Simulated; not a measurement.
**Single-point calculation, with input and output: Li4Nb4O11 (charge +2)**

Li4Nb4O11 (defect cell, 19 atoms in the cell, total charge +2), computed with DFT PBEsol, scalar-relativistic, plane waves, PAW, PAW set soft_1, no spin polarisation.

The structure derives from an entry of the Crystallography Open Database. Figures and captions count atoms from 1; the log counts them from 0 in places.

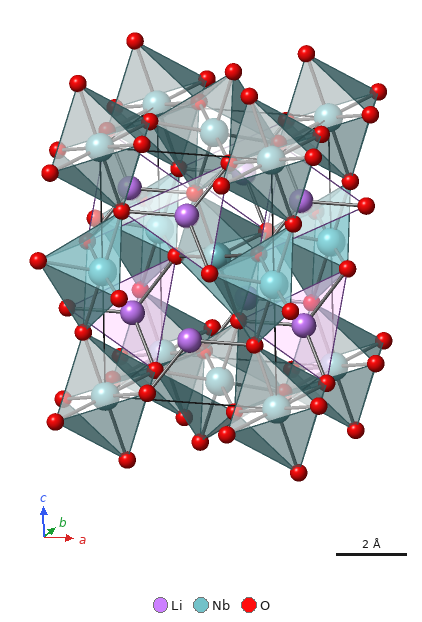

Figure 1. The structure (polyhedral view of the cell of the calculation, seen slightly off an axis; polyhedra are completed across the faces of the cell).

Input file
```yaml
crystal:
  lattice:
    - [5.1825903872, 0.0, 0.0]
    - [0.0, 2.9921699552, -4.5492247954]
    - [0.0, 5.9843399104, 4.5492247953]
  atoms:
    - { symbol: Li, position: [0.0, 0.5, 0.25] }
    - { symbol: Li, position: [0.5, 0.0, 0.75] }
    - { symbol: Li, position: [0.0, 0.5, 0.75] }
    - { symbol: Li, position: [0.5, 0.0, 0.25] }
    - { symbol: Nb, position: [0.0, 0.0, 0.0] }
    - { symbol: Nb, position: [0.5, 0.5, 0.5] }
    - { symbol: Nb, position: [0.0, 0.0, 0.5] }
    - { symbol: Nb, position: [0.5, 0.5, 0.0] }
    - { symbol: O, position: [0.8795714442, 0.0, 0.25] }
    - { symbol: O, position: [0.3795714442, 0.5, 0.75] }
    - { symbol: O, position: [0.8102142779, 0.6897857221, 0.9397857221] }
    - { symbol: O, position: [0.8102142779, 0.3102142779, 0.5602142779] }
    - { symbol: O, position: [0.3102142779, 0.8102142779, 0.0602142779] }
    - { symbol: O, position: [0.1204285558, 0.0, 0.75] }
    - { symbol: O, position: [0.6204285558, 0.5, 0.25] }
    - { symbol: O, position: [0.6897857221, 0.8102142779, 0.5602142779] }
    - { symbol: O, position: [0.1897857221, 0.3102142779, 0.0602142779] }
    - { symbol: O, position: [0.1697102819, 0.7731357221, 0.4397857221] }
    - { symbol: O, position: [0.6897857221, 0.1897857221, 0.9397857221] }
total_charge: 2
basis:
  ecutwfc: 420
kpoints:
  mp_grid: { grid: [4, 4, 4] }
hamiltonian:
  xc: pbesol
  pseudopotentials: { kind: paw, paw: { folder: soft_1 } }
scf:
  occupations: { method: gaussian, width: 0.05 }
output:
  forces: true
  stress: true
  eigenvalues: true
  write_density: true
  write_potential: true
  elf: true
  volumetric_format: npy
```

Hardware: 4 threads of Arm Neoverse N1, 98 GiB of memory available, shared host.

Command:
```bash
dft run input.yaml --threads 4 --pin off --max-ram 8192MiB --backend cpu --events-out ev --progress --plain --runs-dir out
```

What the program printed
```
Warning: [file] the record states the generating functional pbe (its physics header spells it `PBE`), which answers neither for hamiltonian.xc's functional nor for the pbesol family's — results may be inconsistent (PPs are generated against a specific XC)
Warning: [file] the record states the generating functional pbe (its physics header spells it `PBE`), which answers neither for hamiltonian.xc's functional nor for the pbesol family's — results may be inconsistent (PPs are generated against a specific XC)
Warning: [file] the record states the generating functional pbe (its physics header spells it `PBE`), which answers neither for hamiltonian.xc's functional nor for the pbesol family's — results may be inconsistent (PPs are generated against a specific XC)
Engine: dft, aarch64-unknown-linux-gnu
Pseudopotentials: kind: paw
Pseudopotential: Li, paw, valence charge 3, recommended cutoff 420 eV (normal), [file]
Pseudopotential: Nb, paw, valence charge 13, recommended cutoff 420 eV (normal), [file]
Pseudopotential: O, paw, valence charge 6, recommended cutoff 420 eV (normal), [file]
Functional definition: PBEsol
  exchange = pbesol_x
  correlation = pbesol_c
Crystal: 19 atoms, lattice volume = 211.637 Å³
Basis set: ecut = 420 eV, 4163 PW (Γ), exchange–correlation on 72×80×108 points (8 copies of the dense FFT grid, shifted against one another)
Bands: 83, of which v1, the nominal top of the filled ones, is band 64 counted from 1 (63 counted from 0)
Symmetry: 1 space group operations
Space group: P1 (ITA 1), of the structure as read, at distance tolerance 6.0e-5 Å
k-points: 36 of 64 (time reversal used)
Non-local potential: Li, projectors of the file, l = 0: 3, l = 1: 2, l = 2: 1
Non-local potential: Nb, projectors of the file, l = 0: 3, l = 1: 2, l = 2: 2, l = 3: 1
Non-local potential: O, projectors of the file, l = 0: 2, l = 1: 2, l = 2: 1
PAW form: soft (Blöchl's): semilocal exchange-correlation on the pseudo side does not see the compensation charge
PAW frozen core: Nb, regenerated for the run's functional, and the local potential with it (the file was generated under x = pbe(κ = 0.804, μ = 0.2195149727645171), c = pbe(β = 0.06672455060314922))
PAW frozen core: O, regenerated for the run's functional, and the local potential with it (the file was generated under x = pbe(κ = 0.804, μ = 0.2195149727645171), c = pbe(β = 0.06672455060314922))
PAW one-centre angular grid: Li, 110 points (default); XC on 64 Gauss nodes
PAW one-centre angular grid: Nb, 590 points (default); XC on 64 Gauss nodes
PAW one-centre angular grid: O, 110 points (default); XC on 64 Gauss nodes
Initial density: superposition of atomic densities (chi_scale 0.1, normalization cell, long waves kept (reshape's long-wave potential 0.23 eV rms))
Initial wavefunctions: pseudopotential atomic-orbital guess
Functional: x = pbesol(κ = 0.804, μ = 0.12345679012345678), c = pbesol(β = 0.046)
SCF iter   1: F=—  HF=-25001.783396 eV  |F-HF|=—  |Δ(HF+E_count)|=         —  Δρ=1.05e-1  dr2=2.46e1  ethr=3.10e-3  ⟨swp⟩=5.9  Hψ=10638  notcnv=0  defer=97
preconditioner: auto → Resta (q_TF=auto, 2.509 Å⁻¹)  ε∞=5.1  [insulator: Δε(μ)=3.287 eV  Ē_g=11.824 eV  σ=0.050 eV  W_gap=1.00  n_scr=50 (ndim 8)  ℏωp=23.9 eV  f_vac=0.000  D(μ)=0.00/eV (n_scr^D=0)  ε∞_Penn≈5.1]
SCF iter   2: F=—  HF=-24997.609186 eV  |F-HF|=—  |Δ(HF+E_count)|=    4.17e0  Δρ=4.57e-2  dr2=5.14e0  ethr=3.10e-3  ⟨swp⟩=2.0  Hψ=5219  notcnv=0  defer=506
SCF iter   3: F=—  HF=-24996.666425 eV  |F-HF|=—  |Δ(HF+E_count)|=   9.43e-1  Δρ=1.02e-2  dr2=2.53e-1  ethr=3.10e-3  ⟨swp⟩=2.5  Hψ=3871  notcnv=0  defer=506
SCF iter   4: F=—  HF=-24996.640952 eV  |F-HF|=—  |Δ(HF+E_count)|=   2.55e-2  Δρ=2.01e-3  dr2=1.47e-2  ethr=1.98e-4  ⟨swp⟩=3.0  Hψ=5582  notcnv=0  defer=530
SCF iter   5: F=—  HF=-24996.643014 eV  |F-HF|=—  |Δ(HF+E_count)|=   2.06e-3  Δρ=5.86e-4  dr2=1.14e-3  ethr=1.15e-5  ⟨swp⟩=2.1  Hψ=3690  notcnv=0  defer=530
SCF iter   6: F=—  HF=-24996.643289 eV  |F-HF|=—  |Δ(HF+E_count)|=   2.75e-4  Δρ=1.69e-4  dr2=7.53e-5  ethr=8.91e-7  ⟨swp⟩=2.0  Hψ=4402  notcnv=0  defer=530
SCF iter   7: F=—  HF=-24996.643541 eV  |F-HF|=—  |Δ(HF+E_count)|=   2.52e-4  Δρ=5.21e-5  dr2=6.09e-6  ethr=5.88e-8  ⟨swp⟩=2.0  Hψ=4618  notcnv=0  defer=530
SCF iter   8: F=—  HF=-24996.643543 eV  |F-HF|=—  |Δ(HF+E_count)|=   2.60e-6  Δρ=1.53e-5  dr2=5.45e-7  ethr=4.76e-9  ⟨swp⟩=2.0  Hψ=4618  notcnv=0  defer=530
SCF iter   9: F=-24996.643544 eV  HF=-24996.643544 eV  |F-HF|=7.42e-10  |Δ(HF+E_count)|=   1.84e-7  Δρ=3.82e-6  dr2=3.66e-8  ethr=7.81e-11  ⟨swp⟩=16.3  Hψ=22549  notcnv=0
SCF 1 converged in 9 iterations: F = -24996.643544 eV  dr2 = 3.66e-8
  greatest PAW one-centre occupation: 1.000 electrons in one spin orbital (limit 2), on the Li atom at site 1 (counted from 0), in its partial waves of l = 0
SCF converged after 9 iterations
Free energy (F): -24996.643544 eV
Harris-Foulkes:  -24996.643544 eV  (|F-HF|=7.42e-10)
Internal energy: -24996.643544 eV  (E = F + TS)
E sigma→0 (E₀):  -24996.643544 eV
Fermi energy:    7.980999 eV
--- Per-component energies (eV) ---
  E_band       = -1095.278790
  E_kinetic    = 3379.904843
  E_local      = -8529.802531  (includes V_loc(G=0)·N_el)
  E_nonlocal   = 861.330075
  E_hartree    = 3009.258238
  E_xc         = -1454.943052
  E_vxc        = -1821.869183  (∫ρ·V_xc dr)
  E_paw        = -13911.221781  (= ΣΔE_a)
  E_vpaw       = -1003.367989  (= ΣTr[D̂ρ^β])
  E_aug_tail   = 0.009299  (compensation charges beyond the density's cutoff)
  E_ewald      = -8352.321640
  E_core_change = 1.143005  (= ΣΔE_core)
  E_smearing   = -0.000000  (= −TS)
  E_closure    = -0.000000  (closes the sum)
  E_deformation_potential = 34.210346  (in the stress; not in F)
  Σ components = -24996.643544   (vs F -24996.643544, Δ=0.00e0)
--- Forces (eV/Å), atoms counted from 1 ---
  atom   1  Li    -0.38182480    -0.53539374    -0.70188767
  atom   2  Li     0.10160327     0.61518189     0.58846421
  atom   3  Li    -0.25382133     0.60720754     0.41341975
  atom   4  Li     0.49012289    -1.18134991    -0.29957478
  atom   5  Nb    -0.25845041    -0.27167043     0.05065369
  atom   6  Nb     5.07627990     3.27664627    -1.51644342
  atom   7  Nb   -10.04525327     8.09054411    -3.87084347
  atom   8  Nb     0.37618136    -0.16478439    -0.17872229
  atom   9  O     -0.00804066     1.00168278    -0.27164968
  atom  10  O     -0.32580877    -2.83155177    -1.64380206
  atom  11  O     -0.29245233    -0.01368290     0.09320730
  atom  12  O     -2.75897762     1.36490712    -3.03530226
  atom  13  O      0.15155782     0.02770724     0.29989010
  atom  14  O      0.29684466    -0.60035611    -1.07254895
  atom  15  O     -1.12589991     1.85659444     1.97010661
  atom  16  O     -1.42423613    -1.20587857     0.93200730
  atom  17  O      0.20088253     0.49792234     0.16801835
  atom  18  O     10.40019746   -10.78975998     8.38031629
  atom  19  O     -0.21883577     0.25594240    -0.30526636
  max |Σ_I F_I| component: 9.17e-5 eV/Å
--- Stress (GPa, compression-positive) ---
        9.525990      -7.158509       6.880382
       -7.158507      13.590013      -7.174367
        6.880382      -7.174360       8.829218
  P = ⅓ Tr σ = 10.6484 GPa (106.484 kbar)
--- Band table (eV; the first three rows and the last of 36) ---
  k-point 0: bands = ["-48.3507", "-47.1655", "-46.6430", "-46.4727", "-35.4637", "-35.1843", "-34.5258", "-34.4603", "-24.9015", "-24.5978", "-24.4298", "-24.3483", "-23.3453", "-23.1549", "-22.9815", "-22.8623", "-22.8373", "-22.7165", "-22.6300", "-22.5945", "-10.5055", "-9.8195", "-9.6783", "-9.1305", "-8.8994", "-8.6411", "-8.6136", "-8.5400", "-7.8256", "-7.4922", "-7.3785", "1.2257", "1.5915", "1.8759", "2.0746", "2.6237", "2.7159", "2.9145", "3.0745", "3.2853", "3.6474", "3.9981", "4.2456", "4.3760", "4.5574", "4.7363", "5.0159", "5.2471", "5.3692", "5.4283", "5.7012", "5.7157", "5.9731", "6.1065", "6.1831", "6.3741", "6.4563", "6.7547", "6.8978", "6.9719", "7.0173", "7.4378", "7.4869", "7.5993", "8.3525", "8.9901", "9.4864", "9.6280", "10.2424", "10.5194", "11.0884", "11.4054", "11.8584", "12.1444", "12.3635", "12.7039", "13.1892", "13.4965", "13.6840", "14.4580", "15.3377", "15.3790", "15.6809"]
  k-point 1: bands = ["-48.3506", "-47.1655", "-46.6430", "-46.4727", "-35.4637", "-35.1843", "-34.5258", "-34.4603", "-24.9014", "-24.5978", "-24.4298", "-24.3452", "-23.3453", "-23.1435", "-22.9861", "-22.8625", "-22.8373", "-22.7291", "-22.6301", "-22.5948", "-10.5009", "-9.7392", "-9.6016", "-9.0337", "-8.8537", "-8.7251", "-8.6591", "-8.5895", "-8.0293", "-7.4923", "-7.3801", "1.2493", "1.5984", "1.9646", "2.4375", "2.7943", "2.8663", "2.9818", "3.1684", "3.2894", "3.6571", "3.9681", "4.0145", "4.1764", "4.3283", "4.6542", "4.9546", "5.0163", "5.3702", "5.4545", "5.6155", "5.7996", "5.8691", "6.0754", "6.1669", "6.3253", "6.5058", "6.6944", "6.8038", "6.8562", "7.0164", "7.4496", "7.5241", "7.6088", "8.3302", "8.9908", "9.7302", "9.8855", "10.3816", "10.5941", "11.1638", "11.4114", "11.7316", "12.0650", "12.4843", "12.6800", "13.1975", "13.4419", "13.6797", "14.5810", "15.1217", "15.3247", "15.8168"]
  k-point 2: bands = ["-48.3506", "-47.1655", "-46.6430", "-46.4727", "-35.4637", "-35.1843", "-34.5258", "-34.4603", "-24.9014", "-24.5978", "-24.4297", "-24.3422", "-23.3453", "-23.1312", "-22.9908", "-22.8626", "-22.8374", "-22.7426", "-22.6303", "-22.5951", "-10.4969", "-9.7167", "-9.2652", "-9.1937", "-8.9240", "-8.6730", "-8.5842", "-8.5082", "-8.4472", "-7.4924", "-7.3816", "1.2681", "1.6019", "2.0607", "2.8421", "2.8892", "3.2158", "3.2632", "3.3004", "3.4438", "3.5813", "3.6451", "3.7198", "4.0989", "4.1634", "4.4537", "4.5318", "5.0520", "5.2062", "5.4589", "5.5061", "5.7731", "5.8110", "6.0857", "6.1533", "6.3149", "6.3505", "6.7200", "6.8997", "6.9263", "6.9426", "7.4534", "7.5387", "7.6351", "8.2927", "8.9907", "10.0006", "10.1799", "10.4290", "10.9091", "11.1372", "11.3718", "11.4559", "11.9732", "12.4894", "12.7241", "13.2076", "13.3606", "13.6967", "14.7955", "15.1534", "15.3209", "15.6265"]
  k-point 35: bands = ["-48.3506", "-47.1655", "-46.6429", "-46.4728", "-35.4637", "-35.1843", "-34.5258", "-34.4604", "-24.9050", "-24.5993", "-24.4278", "-24.3425", "-23.3454", "-23.1314", "-22.9910", "-22.8706", "-22.8458", "-22.7434", "-22.6197", "-22.5930", "-10.4174", "-9.7164", "-9.2034", "-9.1791", "-8.7725", "-8.7320", "-8.6019", "-8.5328", "-8.4410", "-7.6127", "-7.5050", "1.2363", "2.0596", "2.0893", "2.8828", "2.9677", "3.0114", "3.2854", "3.4805", "3.5490", "3.6460", "3.7558", "3.9774", "4.2145", "4.2924", "4.3272", "4.5686", "5.0791", "5.2361", "5.3149", "5.5873", "5.6299", "5.8294", "5.8904", "6.0125", "6.2092", "6.2629", "6.4054", "6.5183", "6.8041", "6.9217", "6.9792", "7.0249", "7.1024", "8.6184", "8.9318", "10.0381", "10.1411", "10.8665", "11.1043", "11.1766", "11.7959", "11.9202", "12.0163", "12.2383", "12.8153", "12.8790", "13.3367", "13.9641", "14.6254", "15.0624", "15.5919", "15.7678"]
```

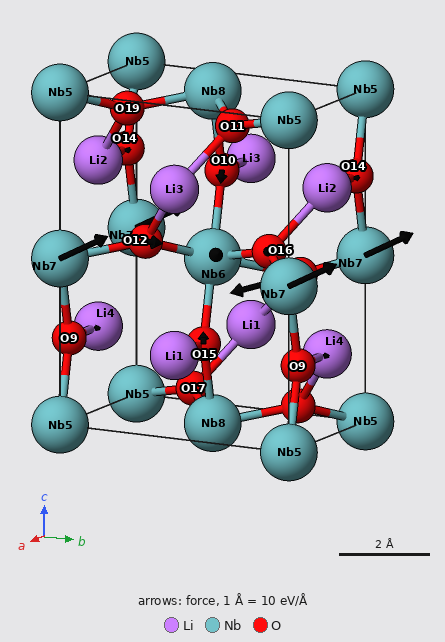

Figure 2. Forces on the atoms as black arrows (ball-and-stick view of the cell of the calculation, seen slightly off an axis; atoms are numbered from 1 in the order of the input); the smallest are left out. The largest act on O18 (17.17 eV/Å); Nb7 (13.47 eV/Å); Nb6 (6.23 eV/Å). The geometry is not a stationary point of this energy.

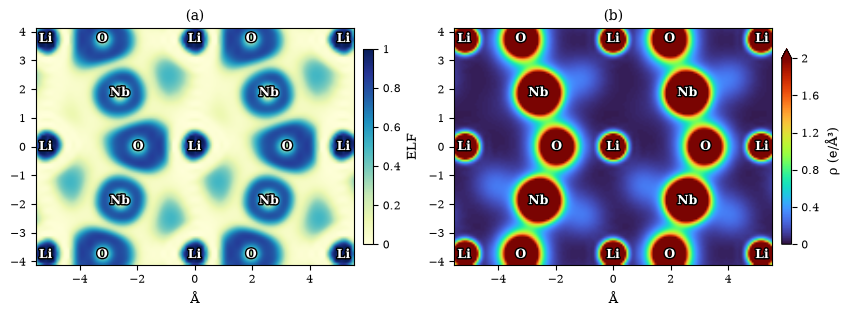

Figure 3. (a) electron localisation function; (b) valence electron density on the (010) plane of the calculation cell. Atoms in the plane: Li, Nb and O. Li–O (1.97 Å): the density is about 0.33 e/Å³ at the midpoint; the ELF is about 0.55 at the midpoint. Away from the nuclei the density in this plane falls to 0.03 e/Å³ at its lowest. The strong features right at Li and Nb lie inside the PAW spheres (semicore, d or f shells) and say nothing about bonding. Core electrons are frozen (PAW), so the fields are smoothed inside the atomic spheres.

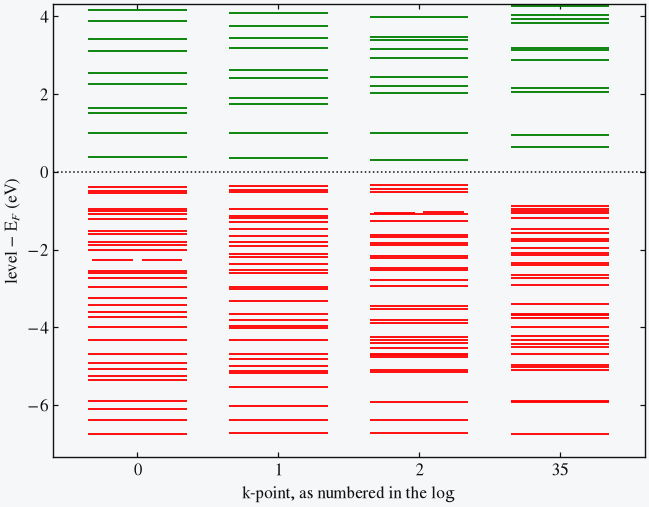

Figure 4. Kohn–Sham levels near the Fermi level (dotted) at the few k-points that the log prints; levels within 0.02 eV of each other stand side by side. Among these points the highest filled and lowest empty levels are 0.66 eV apart; the gap on the full mesh, 0.63 eV, has an edge at a point that isn't printed.

Summary

```tsv
quantity	value
outcome	converged
electrons treated	128
free energy	−24996.6435 eV
Fermi energy	7.981 eV
gap on the k-point mesh	0.63 eV
pressure	10.65 GPa
largest force (length of the vector)	17.170 eV/Å
wall time	42 s (CPU time 2.7 min)
peak memory	0.9 GiB
```

The program warns: the PAW datasets were made with another functional.
